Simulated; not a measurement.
# C₂H₅AlF₂: one molecule under many settings

Aim: run C₂H₅AlF₂ under a spread of inputs, and see what each costs and gives.

Method: the settings change from run to run; program: unnamed code, Gaussian basis.

### Step 1. The geometry

The structure was relaxed beforehand with PBE0-D4 in a triple-zeta def2 set.

SMILES `[CH3][AlH][CH](F)F`, 10 atoms, charge 0, spin multiplicity 1.

Atoms are counted from 1 here; the program's logs count them from 0.

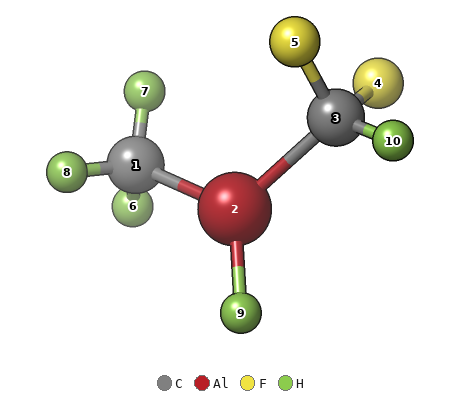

The structure; carbon grey, aluminium red, fluorine yellow, hydrogen green; atoms are numbered from 1 in the order of the file.

### Step 2. HSE06/aug-cc-pVTZ

This run has unrestricted orbitals, the search for lower states set to full.

in.yaml reads:

```yaml
crystal:
  periodic: [false, false, false]
  atoms:
    - {symbol: C, position_ang: [-1.149329, -0.976621, 0.786254]}
    - {symbol: Al, position_ang: [0.634075, -0.279121, 0.466767]}
    - {symbol: C, position_ang: [0.867935, 1.087571, -1.000540]}
    - {symbol: F, position_ang: [0.421787, 0.548175, -2.191189]}
    - {symbol: F, position_ang: [0.055188, 2.171963, -0.731838]}
    - {symbol: H, position_ang: [-1.169391, -2.065276, 0.671198]}
    - {symbol: H, position_ang: [-1.888936, -0.549808, 0.105648]}
    - {symbol: H, position_ang: [-1.471141, -0.767811, 1.811830]}
    - {symbol: H, position_ang: [1.918748, -0.717784, 1.291252]}
    - {symbol: H, position_ang: [1.864064, 1.497515, -1.206284]}
basis:
  gaussian: {orbitals: aug-cc-pVTZ}
magnetization: {spin_polarized: true, initial_magnetization: 0}
hamiltonian: {xc: {name: HSE06}}
scf: {lower_state_search: full}
output: {forces: true}
```

Started as:

```
> dft run in.yaml --threads 4 --pin off --events-out ev --progress --plain --max-ram 10444MiB
```

Output:

```text
Functional definition: HSE06
  name "HSE06"
  cite "Heyd, Scuseria & Ernzerhof, J. Chem. Phys. 118, 8207 (2003) doi:10.1063/1.1564060"
  cite "Krukau, Vydrov, Izmaylov & Scuseria, J. Chem. Phys. 125, 224106 (2006) doi:10.1063/1.2404663"
  cite "Heyd & Scuseria, J. Chem. Phys. 120, 7274 (2004) doi:10.1063/1.1668634"
  cite "Ernzerhof & Perdew, J. Chem. Phys. 109, 3313 (1998) doi:10.1063/1.476928"
  cite "Perdew, Burke & Ernzerhof, Phys. Rev. Lett. 77, 3865 (1996) doi:10.1103/PhysRevLett.77.3865"
  parent pbe
  parameter a = 0.25
  parameter omega = 0.11/bohr
  # The whole range is PBE's own exchange, as in plane waves. The composition of these papers is wPBEh.
  exchange = pbe_x - a*pbe_x_sr(omega) + a*exact_x_sr(omega)
  correlation = pbe_c
1491 factors; their error is unknown
156 factors; integrals over basis functions are off by at most 2.1e-6 eV
mean field evaluation 1: about -14168.5067 eV, gradient 4.6e1 eV
mean field evaluation 2: about -14162.6184 eV, gradient 5.3e1 eV
mean field evaluation 4: about -14177.5031 eV, gradient 3.5e0 eV
mean field evaluation 8: about -14177.5449 eV, gradient 5.0e-2 eV
mean field evaluation 16: about -14177.5482 eV, gradient 3.3e-5 eV
mean field -14177.54823103 eV, -521.0152876031 hartree, gradient 3.3e-5 eV, S^2 0.000000; 0 other end points of the search recorded, 0 dependent functions left out
the calculation of the forces begins
reference -14177.54829635 eV, -521.0152900036 hartree; 24, 24 occupied and 325, 325 virtual orbitals, 1491 factors
Total energy: -14177.54829635 eV, -521.0152900036 hartree
Atom 0 at    -1.149329    -0.976621     0.786254 Å, force    -0.066908    -0.027214     0.013692 eV/Å
Atom 1 at     0.634075    -0.279121     0.466767 Å, force     0.012935    -0.013920     0.016909 eV/Å
Atom 2 at     0.867935     1.087571    -1.000540 Å, force     0.069026     0.014663     0.003092 eV/Å
Atom 3 at     0.421787     0.548175    -2.191189 Å, force    -0.008341     0.008248    -0.030605 eV/Å
Atom 4 at     0.055188     2.171963    -0.731838 Å, force    -0.011896     0.027382    -0.014843 eV/Å
Atom 5 at    -1.169391    -2.065276     0.671198 Å, force    -0.001692     0.016421     0.003728 eV/Å
Atom 6 at    -1.888936    -0.549808     0.105648 Å, force     0.009447    -0.010555     0.014486 eV/Å
Atom 7 at    -1.471141    -0.767811     1.811830 Å, force     0.002999    -0.005873    -0.015648 eV/Å
Atom 8 at     1.918748    -0.717784     1.291252 Å, force     0.027936    -0.005767     0.014057 eV/Å
Atom 9 at     1.864064     1.497515    -1.206284 Å, force    -0.033505    -0.003385    -0.004869 eV/Å
Dipole moment:     0.135353    -0.228598     0.287257 e Å
```

Wall time 16 s (4 threads of Arm Neoverse V1, shared host); peak memory 1.5 GiB.

Largest force 0.074 eV/Å, dipole 1.88 D, ⟨S²⟩ 0.000.

### Step 3. B2GP-PLYP/aug-pcseg-2

Options: multiplicity 3.

in.yaml: that of step 2 with these lines changed.

```diff
@@ -14,6 +14,5 @@
 basis:
-  gaussian: {orbitals: aug-cc-pVTZ}
-magnetization: {spin_polarized: true, initial_magnetization: 0}
-hamiltonian: {xc: {name: HSE06}}
-scf: {lower_state_search: full}
+  gaussian: {orbitals: aug-pcseg-2}
+magnetization: {spin_polarized: true, initial_magnetization: 2}
+hamiltonian: {xc: {name: B2GP-PLYP}}
 output: {forces: true}
```

The command is unchanged.

Output:

```text
Functional definition: B2GP-PLYP
  name "B2GP-PLYP"
  cite "Karton, Tarnopolsky, Lamère, Schatz & Martin, J. Phys. Chem. A 112, 12868 (2008) doi:10.1021/jp801805p"
  cite "Becke, Phys. Rev. A 38, 3098 (1988) doi:10.1103/PhysRevA.38.3098"
  cite "Lee, Yang & Parr, Phys. Rev. B 37, 785 (1988) doi:10.1103/PhysRevB.37.785"
  parameter a = 0.65
  parameter c = 0.36
  exchange = (1 - a)*b88_x + a*exact_x
  correlation = (1 - c)*lyp_c + c*(mp2_os + mp2_ss)
2177 factors; integrals over basis functions are off by at most 8.1e-4 eV
mean field evaluation 1: about -14157.9792 eV, gradient 3.4e1 eV
mean field evaluation 2: about -14158.0590 eV, gradient 3.4e1 eV
mean field evaluation 4: about -14163.2617 eV, gradient 3.9e0 eV
mean field evaluation 8: about -14163.3861 eV, gradient 7.6e-1 eV
mean field evaluation 16: about -14163.3966 eV, gradient 1.3e-2 eV
mean field evaluation 32: about -14163.3966 eV, gradient 9.6e-6 eV
mean field -14163.39658456 eV, -520.4952241875 hartree, gradient 9.6e-6 eV, S^2 2.007630; 2 other end points of the search recorded, 0 dependent functions left out
9 core orbitals not correlated: weight in the atoms' cores, before any rotation towards them, 1.000 or more for the frozen orbitals, at most 0.000 for the correlated occupied ones
reference -14163.39675159 eV, -520.4952303256 hartree; 16, 14 occupied and 324, 326 virtual orbitals, 2177 factors
second order -28.62847695 eV of doubles, -0.00000000 eV of singles
the calculation of the forces begins
Total energy: -14173.70300329 eV, -520.8739780899 hartree
Atom 0 at    -1.149329    -0.976621     0.786254 Å, force    -0.979304    -0.081060    -0.144738 eV/Å
Atom 1 at     0.634075    -0.279121     0.466767 Å, force     0.660711    -1.607805     1.948239 eV/Å
Atom 2 at     0.867935     1.087571    -1.000540 Å, force    -0.859070     2.600134    -3.113228 eV/Å
Atom 3 at     0.421787     0.548175    -2.191189 Å, force    -0.030402     0.406825     1.217769 eV/Å
Atom 4 at     0.055188     2.171963    -0.731838 Å, force     0.331198    -1.203913    -0.246924 eV/Å
Atom 5 at    -1.169391    -2.065276     0.671198 Å, force     0.173634     0.227315    -0.162133 eV/Å
Atom 6 at    -1.888936    -0.549808     0.105648 Å, force     0.005530    -0.126637     0.143172 eV/Å
Atom 7 at    -1.471141    -0.767811     1.811830 Å, force     0.179719     0.173512    -0.206160 eV/Å
Atom 8 at     1.918748    -0.717784     1.291252 Å, force     0.164988     0.386853    -0.388282 eV/Å
Atom 9 at     1.864064     1.497515    -1.206284 Å, force     0.352995    -0.775224     0.952284 eV/Å
Dipole moment:     0.035191     0.210572    -0.225277 e Å
```

It took 94 s on 4 threads of Arm Neoverse V1, shared host; peak memory 2.2 GiB.

Largest force 4.146 eV/Å, dipole 1.49 D, ⟨S²⟩ 2.008.

### Step 4. wB97/def2-SVPD

This run has charge -1, multiplicity 2.

in.yaml: that of step 3 with these lines changed.

```diff
@@ -14,5 +14,5 @@
 basis:
-  gaussian: {orbitals: aug-pcseg-2}
-magnetization: {spin_polarized: true, initial_magnetization: 2}
-hamiltonian: {xc: {name: B2GP-PLYP}}
-output: {forces: true}
+  gaussian: {orbitals: def2-SVPD}
+total_charge: -1
+magnetization: {spin_polarized: true, initial_magnetization: 1}
+hamiltonian: {xc: {name: wB97}}
```

The command is unchanged.

Output:

```text
Functional definition: wB97
  name "wB97"
  cite "Chai & Head-Gordon, J. Chem. Phys. 128, 084106 (2008) doi:10.1063/1.2834918"
  cite "Becke, J. Chem. Phys. 107, 8554 (1997) doi:10.1063/1.475007"
  parameter omega = 0.4/bohr
  parameter cx1 = 1.13116
  parameter cx2 = -2.74915
  parameter cx3 = 12.0900
  parameter cx4 = -5.71642
  parameter css1 = -2.55352
  parameter css2 = 11.8926
  parameter css3 = -26.9452
  parameter css4 = 17.0927
  parameter cos1 = 3.99051
  parameter cos2 = -17.0066
  parameter cos3 = 1.07292
  parameter cos4 = 8.88211
  # The coefficients of nought are those of the uniform gas.
  exchange = spin_sum(e_x_unif_sr(omega)*poly(b97_u_x, 1, cx1, cx2, cx3, cx4)) + exact_x_lr(omega)
  correlation = spin_sum(e_c_pw_same_spin*poly(b97_u_same, 1, css1, css2, css3, css4))
      + integral(e_c_pw_opposite_spin*poly(b97_u_opposite, 1, cos1, cos2, cos3, cos4))
1257 factors; their error is unknown
627 factors; integrals over basis functions are off by at most 4.1e-5 eV
mean field evaluation 1: about -14173.8709 eV, gradient 2.3e1 eV
mean field evaluation 2: about -14175.6341 eV, gradient 1.5e1 eV
mean field evaluation 4: about -14176.6942 eV, gradient 5.1e-1 eV
mean field evaluation 8: about -14176.6971 eV, gradient 4.2e-2 eV
mean field evaluation 16: about -14176.6196 eV, gradient 2.9e-4 eV
mean field -14176.61957228 eV, -520.9811600236 hartree, gradient 6.4e-5 eV, S^2 0.753447; 2 other end points of the search recorded, 0 dependent functions left out
reference -14176.61956282 eV, -520.9811596758 hartree; 25, 24 occupied and 125, 126 virtual orbitals, 1257 factors
Total energy: -14176.61956282 eV, -520.9811596758 hartree
```

Wall time 10 s (4 threads of Arm Neoverse V1, shared host); peak memory 0.49 GiB.

⟨S²⟩ 0.753.

### Step 5. PBEsol/pcseg-2

Options: charge +1, multiplicity 2, restricted open-shell orbitals, atoms shaken by 0.15 Å, relativity set to scalar.

in.yaml reads:

```yaml
crystal:
  periodic: [false, false, false]
  atoms:
    - {symbol: C, position_ang: [-1.049385, -0.880026, 0.777250]}
    - {symbol: Al, position_ang: [0.806159, -0.210929, 0.443732]}
    - {symbol: C, position_ang: [0.932669, 1.213445, -1.047859]}
    - {symbol: F, position_ang: [0.568772, 0.640942, -2.161763]}
    - {symbol: F, position_ang: [0.071219, 2.179225, -0.763858]}
    - {symbol: H, position_ang: [-1.277548, -2.179555, 0.542134]}
    - {symbol: H, position_ang: [-1.615928, -0.581425, 0.025953]}
    - {symbol: H, position_ang: [-1.625567, -0.895551, 1.846719]}
    - {symbol: H, position_ang: [2.020129, -1.034996, 1.521274]}
    - {symbol: H, position_ang: [1.730589, 1.481910, -1.292116]}
basis:
  gaussian: {orbitals: pcseg-2}
total_charge: 1
magnetization: {spin_polarized: false, initial_magnetization: 1}
hamiltonian: {xc: {name: PBEsol}, pseudopotentials: {relativity: scalar}}
output: {forces: true}
```

The command is unchanged.

Output:

```text
Functional definition: PBEsol
  name "PBEsol"
  cite "Perdew et al., Phys. Rev. Lett. 100, 136406 (2008) doi:10.1103/PhysRevLett.100.136406"
  cite "Perdew, Burke & Ernzerhof, Phys. Rev. Lett. 77, 3865 (1996) doi:10.1103/PhysRevLett.77.3865"
  parent pbesol
  exchange = pbesol_x
  correlation = pbesol_c
1150 factors; their error is unknown
mean field evaluation 1: about -14114.9502 eV, gradient 1.1e2 eV
mean field evaluation 2: about -13900.1328 eV, gradient 2.7e2 eV
mean field evaluation 4: about -14138.4832 eV, gradient 3.8e1 eV
mean field evaluation 8: about -14141.7150 eV, gradient 1.2e1 eV
mean field evaluation 16: about -14142.5235 eV, gradient 3.8e-1 eV
mean field evaluation 32: about -13978.3284 eV, gradient 2.1e2 eV
mean field evaluation 64: about -14142.3427 eV, gradient 2.5e-6 eV
mean field evaluation 96: about -14142.0102 eV, gradient 7.4e0 eV
mean field -14142.48004521 eV, -519.7265555442 hartree, gradient 1.9e-5 eV, S^2 0.750000; 8 other end points of the search recorded, 0 dependent functions left out
the calculation of the forces begins
reference -14142.48009509 eV, -519.7265573773 hartree; 24, 23 occupied and 200, 201 virtual orbitals, 1150 factors
Total energy: -14142.48009509 eV, -519.7265573773 hartree
Relativity: scalar
Atom 0 at    -1.049385    -0.880026     0.777250 Å, force     1.873666    -5.069894     4.884916 eV/Å
Atom 1 at     0.806159    -0.210929     0.443732 Å, force    -1.453371    -1.879724     1.898686 eV/Å
Atom 2 at     0.932669     1.213445    -1.047859 Å, force   -11.368499    -2.919687     2.720048 eV/Å
Atom 3 at     0.568772     0.640942    -2.161763 Å, force    -1.555624    -2.040271    -1.627374 eV/Å
Atom 4 at     0.071219     2.179225    -0.763858 Å, force    -0.158531     0.268154     0.795180 eV/Å
Atom 5 at    -1.277548    -2.179555     0.542134 Å, force     1.165666     3.145116     0.564829 eV/Å
Atom 6 at    -1.615928    -0.581425     0.025953 Å, force    -3.299432     2.001960    -3.784420 eV/Å
Atom 7 at    -1.625567    -0.895551     1.846719 Å, force     1.500719     0.584800    -2.247745 eV/Å
Atom 8 at     2.020129    -1.034996     1.521274 Å, force    -0.367959     0.755707    -0.910891 eV/Å
Atom 9 at     1.730589     1.481910    -1.292116 Å, force    13.663364     5.153840    -2.293229 eV/Å
Dipole moment:     0.516775    -0.456264     0.544594 e Å
```

Run time: 18 s. Hardware: 4 threads of Arm Neoverse V1, shared host; peak memory 0.6 GiB.

Largest force 14.782 eV/Å.

### Step 6. LC-wPBE/aug-cc-pVTZ

in.yaml reads:

```yaml
crystal:
  periodic: [false, false, false]
  atoms:
    - {symbol: C, position_ang: [-1.149329, -0.976621, 0.786254]}
    - {symbol: Al, position_ang: [0.634075, -0.279121, 0.466767]}
    - {symbol: C, position_ang: [0.867935, 1.087571, -1.000540]}
    - {symbol: F, position_ang: [0.421787, 0.548175, -2.191189]}
    - {symbol: F, position_ang: [0.055188, 2.171963, -0.731838]}
    - {symbol: H, position_ang: [-1.169391, -2.065276, 0.671198]}
    - {symbol: H, position_ang: [-1.888936, -0.549808, 0.105648]}
    - {symbol: H, position_ang: [-1.471141, -0.767811, 1.811830]}
    - {symbol: H, position_ang: [1.918748, -0.717784, 1.291252]}
    - {symbol: H, position_ang: [1.864064, 1.497515, -1.206284]}
basis:
  gaussian: {orbitals: aug-cc-pVTZ}
hamiltonian: {xc: {name: LC-wPBE}}
output: {forces: true}
```

Same command.

Output:

```text
Functional definition: LC-wPBE
  name "LC-wPBE"
  cite "Vydrov & Scuseria, J. Chem. Phys. 125, 234109 (2006) doi:10.1063/1.2409292"
  cite "Heyd & Scuseria, J. Chem. Phys. 120, 7274 (2004) doi:10.1063/1.1668634"
  cite "Ernzerhof & Perdew, J. Chem. Phys. 109, 3313 (1998) doi:10.1063/1.476928"
  cite "Perdew, Burke & Ernzerhof, Phys. Rev. Lett. 77, 3865 (1996) doi:10.1103/PhysRevLett.77.3865"
  parent pbe
  parameter omega = 0.4/bohr
  exchange = pbe_x_sr(omega) + exact_x_lr(omega)
  correlation = pbe_c
1478 factors; their error is unknown
733 factors; integrals over basis functions are off by at most 3.6e-5 eV
mean field evaluation 1: about -14177.4747 eV, gradient 5.2e1 eV
mean field evaluation 2: about -14179.3796 eV, gradient 4.5e1 eV
mean field evaluation 4: about -14182.5676 eV, gradient 2.5e0 eV
mean field evaluation 8: about -14182.5870 eV, gradient 8.3e-2 eV
mean field evaluation 16: about -14182.5437 eV, gradient 4.7e-4 eV
mean field -14182.54371067 eV, -521.1988680937 hartree, gradient 1.3e-5 eV, S^2 0.000000; 0 other end points of the search recorded, 0 dependent functions left out
the calculation of the forces begins
reference -14182.54371068 eV, -521.1988680941 hartree; 24, 24 occupied and 325, 325 virtual orbitals, 1478 factors
Total energy: -14182.54371068 eV, -521.1988680941 hartree
Atom 0 at    -1.149329    -0.976621     0.786254 Å, force     0.008023    -0.008273     0.012496 eV/Å
Atom 1 at     0.634075    -0.279121     0.466767 Å, force    -0.050828    -0.014349     0.001594 eV/Å
Atom 2 at     0.867935     1.087571    -1.000540 Å, force     0.196229    -0.080590     0.141864 eV/Å
Atom 3 at     0.421787     0.548175    -2.191189 Å, force    -0.038393    -0.029272    -0.099204 eV/Å
Atom 4 at     0.055188     2.171963    -0.731838 Å, force    -0.063918     0.088928     0.005832 eV/Å
Atom 5 at    -1.169391    -2.065276     0.671198 Å, force     0.000892     0.094248     0.006996 eV/Å
Atom 6 at    -1.888936    -0.549808     0.105648 Å, force     0.056539    -0.035820     0.055515 eV/Å
Atom 7 at    -1.471141    -0.767811     1.811830 Å, force     0.026103    -0.015806    -0.089676 eV/Å
Atom 8 at     1.918748    -0.717784     1.291252 Å, force    -0.045828     0.024481    -0.039078 eV/Å
Atom 9 at     1.864064     1.497515    -1.206284 Å, force    -0.088818    -0.023546     0.003662 eV/Å
Dipole moment:     0.150505    -0.235698     0.298989 e Å
```

Run time: 7 s. Hardware: 4 threads of Arm Neoverse V1, shared host; peak memory 1 GiB.

Largest force 0.255 eV/Å, dipole 1.97 D.

### Step 7. wB97M-V/ANO-RCC-VTZP

Options: density fitting with cc-pVTZ-jkfit, a point charge of -1.00 e beside it.

in.yaml: that of step 6 with these lines changed.

```diff
@@ -14,4 +14,3 @@
 basis:
-  gaussian: {orbitals: aug-cc-pVTZ}
-hamiltonian: {xc: {name: LC-wPBE}}
-output: {forces: true}
+  gaussian: {orbitals: ANO-RCC-VTZP, fitting: {mean_field: cc-pVTZ-jkfit}, point_charges: [{charge: -1.00, position_ang: [6.105, -0.601, 0.367]}]}
+hamiltonian: {xc: {name: wB97M-V}}
```

Launched as before.

Output:

```text
Functional definition: wB97M-V
  name "wB97M-V"
  cite "Mardirossian & Head-Gordon, J. Chem. Phys. 144, 214110 (2016) doi:10.1063/1.4952647"
  cite "Becke, J. Chem. Phys. 107, 8554 (1997) doi:10.1063/1.475007"
  cite "Vydrov & Van Voorhis, J. Chem. Phys. 133, 244103 (2010) doi:10.1063/1.3521275"
  # Of w^i u^j: cxij and so on, Table III.
  parameter omega = 0.3/bohr
  parameter cx = 0.15
  parameter cx01 = 1.007
  parameter cx10 = 0.259
  parameter css00 = 0.443
  parameter css04 = -1.437
  parameter css10 = -4.535
  parameter css20 = -3.390
  parameter css43 = 4.278
  parameter cos00 = 1.000
  parameter cos10 = 1.358
  parameter cos20 = 2.924
  parameter cos21 = -8.812
  parameter cos60 = -1.390
  parameter cos61 = 9.142
  parameter b = 6.0
  parameter c = 0.01
  gx(w, u) = 1 - cx + cx01*u + cx10*w
  gss(w, u) = css00 + css04*u^4 + css10*w + css20*w^2 + css43*w^4*u^3
  gos(w, u) = cos00 + cos10*w + (cos20 + cos21*u)*w^2 + (cos60 + cos61*u)*w^6
  exchange = spin_sum(e_x_unif_sr(omega)*gx(b97_w, b97_u_x)) + cx*exact_x_sr(omega) + exact_x_lr(omega)
  correlation = spin_sum(e_c_pw_mod_same_spin*gss(b97_w, b97_u_same))
      + integral(e_c_pw_mod_opposite_spin*gos(b97_w_opposite, b97_u_opposite)) + vv10(b, c)
587 factors; integrals over basis functions are off by at most 1.2e0 eV
587 factors; integrals over basis functions are off by at most 1.2e-3 eV
mean field evaluation 1: about -14199.1232 eV, gradient 5.0e1 eV
mean field evaluation 2: about -14200.5169 eV, gradient 4.6e1 eV
mean field evaluation 4: about -14204.1631 eV, gradient 2.3e0 eV
mean field evaluation 8: about -14204.1768 eV, gradient 8.2e-2 eV
mean field evaluation 16: about -14204.1769 eV, gradient 5.9e-5 eV
mean field -14204.17688326 eV, -521.9938725228 hartree, gradient 5.9e-5 eV, S^2 0.000000; 0 other end points of the search recorded, 0 dependent functions left out
reference -14204.17697579 eV, -521.9938759234 hartree; 24, 24 occupied and 200, 200 virtual orbitals, 587 factors
Total energy: -14204.17697579 eV, -521.9938759234 hartree
Relativity: scalar
```

It took 12 s on 4 threads of Arm Neoverse V1, shared host; peak memory 0.71 GiB.

### Step 8. revPBE/aug-cc-pVDZ

Options: atoms shaken by 0.15 Å, density fitting with def2-universal-jkfit.

in.yaml reads:

```yaml
crystal:
  periodic: [false, false, false]
  atoms:
    - {symbol: C, position_ang: [-1.113889, -0.802252, 0.776104]}
    - {symbol: Al, position_ang: [0.675632, -0.323178, 0.520577]}
    - {symbol: C, position_ang: [0.914352, 1.135973, -0.696763]}
    - {symbol: F, position_ang: [0.584702, 0.518602, -2.166227]}
    - {symbol: F, position_ang: [0.116842, 2.206684, -0.755881]}
    - {symbol: H, position_ang: [-1.309312, -2.108489, 0.803385]}
    - {symbol: H, position_ang: [-2.029896, -0.503667, -0.051956]}
    - {symbol: H, position_ang: [-1.417037, -0.637812, 1.933180]}
    - {symbol: H, position_ang: [1.958804, -0.807071, 1.314385]}
    - {symbol: H, position_ang: [1.475221, 1.699550, -1.185514]}
basis:
  gaussian: {orbitals: aug-cc-pVDZ, fitting: {mean_field: def2-universal-jkfit}}
hamiltonian: {xc: {name: revPBE}}
```

Same command.

Output:

```text
Functional definition: revPBE
  name "revPBE"
  cite "Zhang & Yang, Phys. Rev. Lett. 80, 890 (1998) doi:10.1103/PhysRevLett.80.890"
  cite "Perdew, Burke & Ernzerhof, Phys. Rev. Lett. 77, 3865 (1996) doi:10.1103/PhysRevLett.77.3865"
  parameter kappa = 1.245
  parameter beta = 0.06672455060314922
  exchange = pbe_x(kappa = kappa, mu = beta*pi^2/3)
  correlation = pbe_c(beta = beta)
522 factors; integrals over basis functions are off by at most 3.7e-1 eV
mean field evaluation 1: about -14167.3149 eV, gradient 6.9e1 eV
mean field evaluation 2: about -14147.8147 eV, gradient 9.7e1 eV
mean field evaluation 4: about -14178.9151 eV, gradient 1.3e1 eV
mean field evaluation 8: about -14179.2317 eV, gradient 3.0e-1 eV
mean field evaluation 16: about -14179.2319 eV, gradient 3.3e-5 eV
mean field -14179.23188422 eV, -521.0771607166 hartree, gradient 3.3e-5 eV, S^2 0.000000; 0 other end points of the search recorded, 0 dependent functions left out
reference -14179.23198844 eV, -521.0771645464 hartree; 24, 24 occupied and 140, 140 virtual orbitals, 522 factors
Total energy: -14179.23198844 eV, -521.0771645464 hartree
```

It took 1.6 s on 4 threads of Arm Neoverse V1, shared host.

(Continued in part 2 of 2.)
